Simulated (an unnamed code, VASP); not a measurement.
# Cu2O (Cuprite): VASP beside the unnamed code

Wanted: the spread between two codes on one cell, functional and k mesh. The cell comes out of the VASP series on this material, whose earlier steps may have relaxed, scaled or displaced it; both programs get it as it stands.

Main program and level: unnamed code; plane waves, with VASP 6.6.1 beside it; band structure at PBEsol and single point at PBEsol.

### Step 1. Set-up

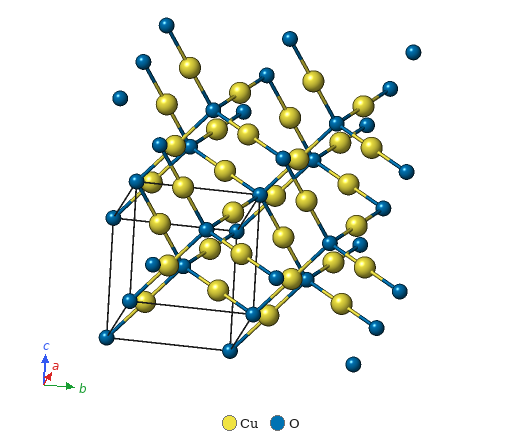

Start, viewed from a free direction; copper yellow, oxygen blue. 2×2×2 cells are drawn. Bonds to atoms that aren't drawn are left out. Some periodic images of atoms are drawn too.

As a file:

```cif
data_structure
_symmetry_space_group_name_H-M 'P 1'
_symmetry_Int_Tables_number 1
_cell_length_a 4.2328
_cell_length_b 4.2328
_cell_length_c 4.2328
_cell_angle_alpha 90.000
_cell_angle_beta 90.000
_cell_angle_gamma 90.000
_cell_volume 75.84
loop_
_atom_site_label
_atom_site_type_symbol
_atom_site_fract_x
_atom_site_fract_y
_atom_site_fract_z
_atom_site_occupancy
Cu1 Cu 0.25000 0.25000 0.25000 1
Cu2 Cu 0.25000 0.75000 0.75000 1
Cu3 Cu 0.75000 0.75000 0.25000 1
Cu4 Cu 0.75000 0.25000 0.75000 1
O5 O 0.00000 0.00000 0.00000 1
O6 O 0.50000 0.50000 0.50000 1
```

### Step 2. The unnamed code: band structure, PBEsol

The unnamed code runs on its default PAW (the set named soft_2) files.

Levels along a path test the potential and the projectors away from the mesh points.

The input, input.yaml:

```yaml
crystal:
  lattice:
    - [4.2328119204, 0.0, 0.0]
    - [0.0, 4.2328119204, 0.0]
    - [0.0, 0.0, 4.2328119204]
  atoms:
    - { symbol: Cu, position: [0.25, 0.25, 0.25] }
    - { symbol: Cu, position: [0.25, 0.75, 0.75] }
    - { symbol: Cu, position: [0.75, 0.75, 0.25] }
    - { symbol: Cu, position: [0.75, 0.25, 0.75] }
    - { symbol: O, position: [0.0, 0.0, 0.0] }
    - { symbol: O, position: [0.5, 0.5, 0.5] }
hamiltonian:
  xc: pbesol
  pseudopotentials: { kind: paw }
kpoints:
  mp_grid: { grid: [5, 5, 5] }
  band_path:
    path:
      - [0.0, 0.0, 0.0]
      - [0.0, 0.1, 0.0]
      - [0.0, 0.2, 0.0]
      - [0.0, 0.3, 0.0]
      - [0.0, 0.43333, 0.0]
      - [0.0, 0.5, 0.0]
      - [0.1, 0.5, 0.0]
      - [0.2, 0.5, 0.0]
      - [0.33333, 0.5, 0.0]
      - [0.43333, 0.5, 0.0]
      - [0.5, 0.5, 0.0]
      - [0.36667, 0.36667, 0.0]
      - [0.26667, 0.26667, 0.0]
      - [0.16667, 0.16667, 0.0]
      - [0.06667, 0.06667, 0.0]
      - [0.03333, 0.03333, 0.03333]
      - [0.13333, 0.13333, 0.13333]
      - [0.23333, 0.23333, 0.23333]
      - [0.33333, 0.33333, 0.33333]
      - [0.46667, 0.46667, 0.46667]
      - [0.46667, 0.5, 0.46667]
      - [0.36667, 0.5, 0.36667]
      - [0.23333, 0.5, 0.23333]
      - [0.13333, 0.5, 0.13333]
      - [0.03333, 0.5, 0.03333]
      - [0.5, 0.5, 0.03333]
      - [0.5, 0.5, 0.16667]
      - [0.5, 0.5, 0.26667]
      - [0.5, 0.5, 0.36667]
      - [0.5, 0.5, 0.5]
    npoints: 1
scf:
  occupations: { method: gaussian, width: 0.05 }
  n_extra_bands: 9
output:
  forces: true
  stress: true
  eigenvalues: true
  write_density: true
  write_potential: true
  elf: true
  volumetric_format: npy
```

The run is started by

```bash
dft run input.yaml --threads 4 --pin off --max-ram 9216MiB --backend cpu --events-out ev --progress --plain --runs-dir out
```

Numbers of over 12 decimals in the logs are rounded to 6 here.

The log of the run:

```text
scf.n_extra_bands = 9 over 44 filled bands (N_el = 88.0): the run solves 53 bands
Engine: dft, aarch64-unknown-linux-gnu
Pseudopotentials: kind: paw
Pseudopotential: Cu, paw, valence charge 19, recommended cutoff 420 eV (normal), Cu.paw
Pseudopotential: O, paw, valence charge 6, recommended cutoff 420 eV (normal), O.paw
Functional definition: PBEsol
  exchange = pbesol_x
  correlation = pbesol_c
Crystal: 6 atoms, lattice volume = 75.838 Å³
Basis set: ecut = 420 eV, 1503 PW (Γ), exchange–correlation on 60×60×60 points (8 copies of the dense FFT grid, shifted against one another)
Bands: 53, of which v1, the nominal top of the filled ones, is band 44 counted from 1 (43 counted from 0)
Symmetry: 48 space group operations
Space group: Pn-3m (ITA 224), of the structure as read, at distance tolerance 4.2e-5 Å
k-points: 10 of 125
Non-local potential: Cu, projectors of the file, l = 0: 3, l = 1: 2, l = 2: 3, l = 3: 1
Non-local potential: O, projectors of the file, l = 0: 2, l = 1: 2, l = 2: 1
PAW form: soft (Blöchl's): semilocal exchange-correlation on the pseudo side does not see the compensation charge
PAW frozen core: Cu, regenerated for the run's functional, and the local potential with it (the file was generated under x = pbe(κ = 0.804, μ = 0.219515), c = pbe(β = 0.066725))
PAW frozen core: O, regenerated for the run's functional, and the local potential with it (the file was generated under x = pbe(κ = 0.804, μ = 0.219515), c = pbe(β = 0.066725))
PAW one-centre angular grid: Cu, 590 points (default); XC on 64 Gauss nodes
PAW one-centre angular grid: O, 110 points (default); XC on 64 Gauss nodes
Initial density: superposition of atomic densities (neutral atoms: chi_scale 0, normalization atom), corrected by the library's trained network
Initial wavefunctions: pseudopotential atomic-orbital guess
Functional: x = pbesol(κ = 0.804, μ = 0.123457), c = pbesol(β = 0.046)
SCF iter   1: F=—  HF=-27473.987490 eV  |F-HF|=—  |Δ(HF+E_count)|=         —  Δρ=1.98e-2  dr2=1.96e-1  ethr=1.77e-3  ⟨swp⟩=6.0  Hψ=1920  notcnv=0  defer=1
preconditioner: auto → Resta (q_TF=auto, 2.797 Å⁻¹)  ε∞=11.2  [insulator: Δε(μ)=0.537 eV  Ē_g=10.015 eV  σ=0.050 eV  W_gap=1.00  n_scr=26 (ndim 8)  ℏωp=31.9 eV  f_vac=0.020  D(μ)=0.00/eV (n_scr^D=0)  ε∞_Penn≈11.2]
SCF iter   2: F=—  HF=-27473.954990 eV  |F-HF|=—  |Δ(HF+E_count)|=   3.25e-2  Δρ=9.65e-3  dr2=3.65e-2  ethr=2.22e-4  ⟨swp⟩=2.1  Hψ=933  notcnv=0  defer=34
SCF iter   3: F=—  HF=-27473.941359 eV  |F-HF|=—  |Δ(HF+E_count)|=   1.36e-2  Δρ=4.03e-3  dr2=8.26e-3  ethr=4.15e-5  ⟨swp⟩=2.0  Hψ=912  notcnv=0  defer=34
SCF iter   4: F=—  HF=-27473.940068 eV  |F-HF|=—  |Δ(HF+E_count)|=   1.29e-3  Δρ=1.43e-3  dr2=1.32e-3  ethr=9.39e-6  ⟨swp⟩=1.8  Hψ=554  notcnv=0  defer=34
SCF iter   5: F=—  HF=-27473.939896 eV  |F-HF|=—  |Δ(HF+E_count)|=   1.72e-4  Δρ=4.14e-4  dr2=7.31e-5  ethr=1.50e-6  ⟨swp⟩=2.1  Hψ=673  notcnv=0  defer=34
SCF iter   6: F=—  HF=-27473.939775 eV  |F-HF|=—  |Δ(HF+E_count)|=   1.21e-4  Δρ=1.42e-4  dr2=1.10e-5  ethr=8.31e-8  ⟨swp⟩=2.0  Hψ=755  notcnv=0  defer=34
SCF iter   7: F=—  HF=-27473.939774 eV  |F-HF|=—  |Δ(HF+E_count)|=   9.28e-7  Δρ=5.16e-5  dr2=1.51e-6  ethr=1.25e-8  ⟨swp⟩=1.4  Hψ=539  notcnv=0  defer=34
SCF iter   8: F=-27473.939774 eV  HF=-27473.939774 eV  |F-HF|=8.50e-9  |Δ(HF+E_count)|=   1.27e-7  Δρ=4.93e-6  dr2=1.66e-8  ethr=1.14e-10  ⟨swp⟩=10.3  Hψ=3599  notcnv=0
SCF 1 converged in 8 iterations: F = -27473.939774 eV  dr2 = 1.66e-8
  greatest PAW one-centre occupation: 1.000 electrons in one spin orbital (limit 2), on the Cu atom at site 3 (counted from 0), in its partial waves of l = 0
NSCF: frozen V_eff on 30 k-points
SCF converged after 8 iterations
Free energy (F): -27473.939774 eV
Harris-Foulkes:  -27473.939774 eV  (|F-HF|=8.50e-9)
Internal energy: -27473.939774 eV  (E = F + TS)
E sigma→0 (E₀):  -27473.939774 eV
Fermi energy:    11.441936 eV
--- Per-component energies (eV) ---
  E_band       = -1816.430037
  E_kinetic    = 1544.550348
  E_local      = -19598.906126  (includes V_loc(G=0)·N_el)
  E_nonlocal   = 1683.403582
  E_hartree    = 8542.741552
  E_xc         = -494.456691
  E_vxc        = -638.880871  (∫ρ·V_xc dr)
  E_paw        = -6823.228930  (= ΣΔE_a)
  E_vpaw       = -1892.104963  (= ΣTr[D̂ρ^β])
  E_aug_tail   = 0.005778  (compensation charges beyond the density's cutoff)
  E_ewald      = -12328.944673
  E_core_change = 0.895385  (= ΣΔE_core)
  E_smearing   = -0.000000  (= −TS)
  E_closure    = -0.000000  (closes the sum)
  Σ components = -27473.939774   (vs F -27473.939774, Δ=0.00e0)
--- Forces (eV/Å), atoms counted from 1 ---
  atom   1  Cu     0.00000000    -0.00000000    -0.00000000
  atom   2  Cu     0.00000000    -0.00000000     0.00000000
  atom   3  Cu     0.00000000    -0.00000000     0.00000000
  atom   4  Cu     0.00000000    -0.00000000    -0.00000000
  atom   5  O      0.00000000     0.00000000     0.00000000
  atom   6  O      0.00000000     0.00000000     0.00000000
  max |Σ_I F_I| component: 1.70e-28 eV/Å
--- Stress (GPa, compression-positive) ---
       -0.893321       0.000000       0.000000
        0.000000      -0.893321       0.000000
        0.000000       0.000000      -0.893321
  P = ⅓ Tr σ = -0.8933 GPa (-8.933 kbar)
--- Band table (eV; the first three rows and the last of 10) ---
  k-point 0: bands = [... 40 lower, 9.5730, 11.1680, 11.1680, 11.1680, 11.7109, 12.2450, 12.2450, 19.1482, ... 5 higher]
  k-point 1: bands = [... 40 lower, 9.5440, 10.0251, 11.0661, 11.0661, 12.0555, 12.8823, 13.4582, 18.5705, ... 5 higher]
  k-point 2: bands = [... 40 lower, 9.8481, 9.8481, 10.8192, 10.8192, 12.9396, 13.8125, 14.3729, 16.3706, ... 5 higher]
  k-point 9: bands = [... 40 lower, 10.1898, 10.2772, 10.4885, 10.4885, 13.5532, 13.7837, 13.7837, 15.4951, ... 5 higher]
```

Elapsed: 1.9 s, on 4 threads of Arm Neoverse V1, shared host; peak memory 0.39 GiB.

In the SCF lines HF is the Harris–Foulkes energy and dr2 the Hartree energy of the density residual, in eV; the loop may stop once dr2 is under the threshold and the program's other checks hold. Hψ counts applications of the Hamiltonian.

### Step 3. VASP: band structure, PBEsol

The same cell, functional, mesh and smearing now go to VASP, with its own data sets and cutoff.

Lines of VASP's logs that name or quote its potential files are left out.

The input, INCAR:

```
SYSTEM = Cu2O
PREC = Accurate
ENCUT = 520
EDIFF = 1E-06
NELM = 100
ISMEAR = 0
SIGMA = 0.05
LREAL = .FALSE.
ALGO = Normal
GGA = PS
NBANDS = 44
LASPH = .TRUE.
LORBIT = 11
LWAVE = .FALSE.
LCHARG = .FALSE.
KPAR = 4
```

The input, POSCAR:

```
Cu2O
1.0
    4.2328119204      0.0000000000      0.0000000000
    0.0000000000      4.2328119204      0.0000000000
    0.0000000000      0.0000000000      4.2328119204
Cu O
4 2
Direct
    0.2500000000      0.2500000000      0.2500000000
    0.2500000000      0.7500000000      0.7500000000
    0.7500000000      0.7500000000      0.2500000000
    0.7500000000      0.2500000000      0.7500000000
    0.0000000000      0.0000000000      0.0000000000
    0.5000000000      0.5000000000      0.5000000000
```

The input, KPOINTS:

```
Automatic mesh
0
Gamma
5 5 5
0 0 0
```

The input, KPOINTS_OPT:

```
Line mode
16
Line-mode
Reciprocal
  0.00000000   0.00000000   0.00000000 GAMMA
  0.00000000   0.50000000   0.00000000 X

  0.00000000   0.50000000   0.00000000 X
  0.50000000   0.50000000   0.00000000 M

  0.50000000   0.50000000   0.00000000 M
  0.00000000   0.00000000   0.00000000 GAMMA

  0.00000000   0.00000000   0.00000000 GAMMA
  0.50000000   0.50000000   0.50000000 R

  0.50000000   0.50000000   0.50000000 R
  0.00000000   0.50000000   0.00000000 X

  0.50000000   0.50000000   0.00000000 M
  0.50000000   0.50000000   0.50000000 R
```

The projector-augmented-wave data sets are Cu and O (PBE family, release 64).

The run is started by

```bash
mpirun -np 4 vasp_std
```

The log of the run:

```text
[banner, memory and clock lines left out]
running    4 mpi-ranks, on    1 nodes
 distrk:  each k-point on    1 cores,    4 groups
 distr:  one band on    1 cores,    1 groups

 POSCAR found type information on POSCAR CuO
 POSCAR found :  2 types and       6 ions
|                                                                             |
|               ----> ADVICE to this user running VASP <----                  |
|                                                                             |
|     You enforced a specific xc type in the INCAR file but a different       |
|     [... a line on the potential file left out ...]
|     I HOPE YOU KNOW WHAT YOU ARE DOING!                                     |
|                                                                             |

 LDA part: xc-table for (Slater+PW92), standard interpolation
 POSCAR, INCAR and KPOINTS ok, starting setup
 FFT: planning ... GRIDC
 FFT: planning ... GRID_SOFT
 FFT: planning ... GRID
 WAVECAR not read
 entering main loop
       N       E                     dE             d eps       ncg     rms          rms(c)
DAV:   1     0.563877604154E+03    0.56388E+03   -0.23478E+04   892   0.201E+03
DAV:   2     0.686988343462E+02   -0.49518E+03   -0.45314E+03   880   0.411E+02
DAV:   3    -0.300892105323E+02   -0.98788E+02   -0.91873E+02   944   0.193E+02
DAV:   4    -0.362158288656E+02   -0.61266E+01   -0.60372E+01  1180   0.585E+01
DAV:   5    -0.362946519458E+02   -0.78823E-01   -0.78781E-01  1152   0.740E+00    0.194E+01
DAV:   6    -0.339285353430E+02    0.23661E+01   -0.44444E+01  1136   0.123E+02    0.134E+01
DAV:   7    -0.299768813056E+02    0.39517E+01   -0.12781E+01  1188   0.791E+01    0.280E+00
DAV:   8    -0.299953381441E+02   -0.18457E-01   -0.92240E-01  1220   0.586E+00    0.155E+00
DAV:   9    -0.299678224951E+02    0.27516E-01   -0.49524E-02  1132   0.257E+00    0.523E-01
DAV:  10    -0.299636078538E+02    0.42146E-02   -0.17792E-02  1232   0.196E+00    0.167E-01
DAV:  11    -0.299633932223E+02    0.21463E-03   -0.17458E-03  1276   0.488E-01    0.625E-02
DAV:  12    -0.299633277805E+02    0.65442E-04   -0.25850E-04  1168   0.168E-01    0.143E-02
DAV:  13    -0.299633285638E+02   -0.78329E-06   -0.47151E-05  1252   0.867E-02    0.616E-03
DAV:  14    -0.299633282586E+02    0.30515E-06   -0.44257E-06   908   0.308E-02
   1 F= -.29963328E+02 E0= -.29963328E+02  d E =-.798581E-16
 Start KPOINTS_OPT (optional k-point list driver)
k-point batch [1-10\96]
       N       E                     dE             ncg
DAV:   1     0.594317442925E+04    0.28087E+04      904
DAV:   2     0.123180745007E+04   -0.47114E+04      880
DAV:   3     0.385734220465E+03   -0.84607E+03      932
DAV:   4     0.334345882020E+03   -0.51388E+02     1164
DAV:   5     0.333641492622E+03   -0.70439E+00     1088
DAV:   6     0.333625247662E+03   -0.16245E-01     1152
DAV:   7     0.333624812290E+03   -0.43537E-03     1128
DAV:   8     0.333624791453E+03   -0.20837E-04     1040
DAV:   9     0.333624790732E+03   -0.72083E-06      736
[...]
k-point batch [91-96\96]
       N       E                     dE             ncg
DAV:   1     0.114270325035E+05   -0.83230E+04      532
DAV:   2     0.856675334642E+04   -0.28603E+04      528
DAV:   3     0.802751632116E+04   -0.53924E+03      564
DAV:   4     0.799856679560E+04   -0.28950E+02      704
DAV:   5     0.799814217819E+04   -0.42462E+00      640
DAV:   6     0.799813189575E+04   -0.10282E-01      672
DAV:   7     0.799813151288E+04   -0.38287E-03      648
DAV:   8     0.799813149316E+04   -0.19725E-04      580
DAV:   9     0.799813149202E+04   -0.11363E-05      488
DAV:  10     0.799813149191E+04   -0.11202E-06      360
```

OUTCAR, selected parts (step 3):

```text
ion  position               nearest neighbor table
   1  0.250  0.250  0.250-   5 1.83   6 1.83
   2  0.250  0.750  0.750-   5 1.83   6 1.83
   3  0.750  0.750  0.250-   5 1.83   6 1.83
   4  0.750  0.250  0.750-   5 1.83   6 1.83
   5  0.000  0.000  0.000-   1 1.83   2 1.83   3 1.83   4 1.83
   6  0.500  0.500  0.500-   1 1.83   2 1.83   3 1.83   4 1.83

  LATTYP: Found a simple cubic cell.
 ALAT       =     4.2328119204

 Subroutine GETGRP returns: Found 48 space group operations
 (whereof 24 operations were pure point group operations)

The static configuration has the point symmetry T_d .
 The point group associated with its full space group is O_h .

 Found     10 irreducible k-points:

   k-points           NKPTS =     10   k-points in BZ     NKDIM =     10   number of bands    NBANDS=     44

   dimension x,y,z NGX =    32 NGY =   32 NGZ =   32
   dimension x,y,z NGXF=    64 NGYF=   64 NGZF=   64

   ENCUT  =  520.0 eV  38.22 Ry    6.18 a.u.   7.87  7.87  7.87*2*pi/ulx,y,z

   NELECT =      56.0000    total number of electrons

 k-points in reciprocal lattice and weights: Automatic mesh
   0.00000000  0.00000000  0.00000000       0.008
   0.20000000  0.00000000  0.00000000       0.048
   0.40000000  0.00000000  0.00000000       0.048
   0.20000000  0.20000000  0.00000000       0.096
   0.40000000  0.20000000  0.00000000       0.192
   0.40000000  0.40000000  0.00000000       0.096
   0.20000000  0.20000000  0.20000000       0.064
   0.40000000  0.20000000  0.20000000       0.192
   0.40000000  0.40000000  0.20000000       0.192
   0.40000000  0.40000000  0.40000000       0.064

 average (electrostatic) potential at core
       1 -65.7637       2 -65.7637       3 -65.7637       4 -65.7637       5 -71.8841
       6 -71.8841

 E-fermi :   5.1067

 k-point     1 :       0.0000    0.0000    0.0000
  band No.  band energies     occupation
    ...
     24       3.2141      2.00000
     25       3.2141      2.00000
     26       4.8264      2.00000
     27       4.8264      2.00000
     28       4.8264      2.00000
     29       5.3754      0.00000
     30       5.9402      0.00000
     31       5.9402      0.00000
     32      12.8456      0.00000
     33      12.8456      0.00000
    ...

 k-point     2 :       0.2000    0.0000    0.0000
  band No.  band energies     occupation
    ...
     24       3.1904      2.00000
     25       3.1904      2.00000
     26       3.6952      2.00000
     27       4.7252      2.00000
     28       4.7252      2.00000
     29       5.7226      0.00000
     30       6.5720      0.00000
     31       7.1394      0.00000
     32      12.2666      0.00000
     33      12.4072      0.00000
    ...

 k-point     3 :       0.4000    0.0000    0.0000
  band No.  band energies     occupation
    ...
     24       3.1012      2.00000
     25       3.5071      2.00000
     26       3.5071      2.00000
     27       4.4794      2.00000
     28       4.4794      2.00000
     29       6.6119      0.00000
     30       7.4894      0.00000
     31       8.0582      0.00000
     32      10.0558      0.00000
     33      12.3628      0.00000
    ...

  Total        0.0107435      0.0107435      0.0107435      0.0000000      0.0000000      0.0000000
  in kB        0.2269702      0.2269702      0.2269702      0.0000000      0.0000000      0.0000000
  external PRESSURE =       0.2269702 kB  Pullay stress =       0.0000000 kB

  energy-cutoff  :      520.00
  volume of cell :       75.84
      direct lattice vectors                 reciprocal lattice vectors
     4.232811920  0.000000000  0.000000000     0.236249571  0.000000000  0.000000000
     0.000000000  4.232811920  0.000000000     0.000000000  0.236249571  0.000000000
     0.000000000  0.000000000  4.232811920     0.000000000  0.000000000  0.236249571

 POSITION                                       TOTAL-FORCE (eV/Angst)
 -----------------------------------------------------------------------------------
      1.05820      1.05820      1.05820        -0.000000     -0.000000      0.000000
      1.05820      3.17461      3.17461        -0.000000      0.000000     -0.000000
      3.17461      3.17461      1.05820         0.000000      0.000000     -0.000000
      3.17461      1.05820      3.17461        -0.000000     -0.000000      0.000000
      0.00000      0.00000      0.00000        -0.000000      0.000000     -0.000000
      2.11641      2.11641      2.11641        -0.000000     -0.000000     -0.000000
 -----------------------------------------------------------------------------------
    total drift:                               -0.000000      0.000000      0.000000

  FREE ENERGIE OF THE ION-ELECTRON SYSTEM (eV)
  ---------------------------------------------------
  free  energy   TOTEN  =       -29.9633282586 eV

  energy  without entropy=      -29.9633282586  energy(sigma->0) =      -29.96332826

 total charge
# of ion       s       p       d       tot
------------------------------------------
    1        0.435   0.344   9.224  10.003
    2        0.435   0.344   9.224  10.003
    3        0.435   0.344   9.224  10.003
    4        0.435   0.344   9.224  10.003
    5        1.539   3.478   0.000   5.016
    6        1.539   3.478   0.000   5.016
--------------------------------------------------
tot          4.818   8.331  36.895  50.043

[... 3 further parts left out ...]
```

The run ends at a pressure of 0.02 GPa.

(Part 1 of 2 ends here.)

[Lines on the potential files, build, host, timing and source positions are cut from VASP's logs without a mark.]

[Logs are printed without paths, hosts, clocks, repeated set-up lines and the standing remarks that a program may print on its own settings, such as how far it seeks lower states.]

[Hosts, paths, dates, database ids (printed as entryN), source tags and the programs' standing remarks are cut or masked in the printed files.]
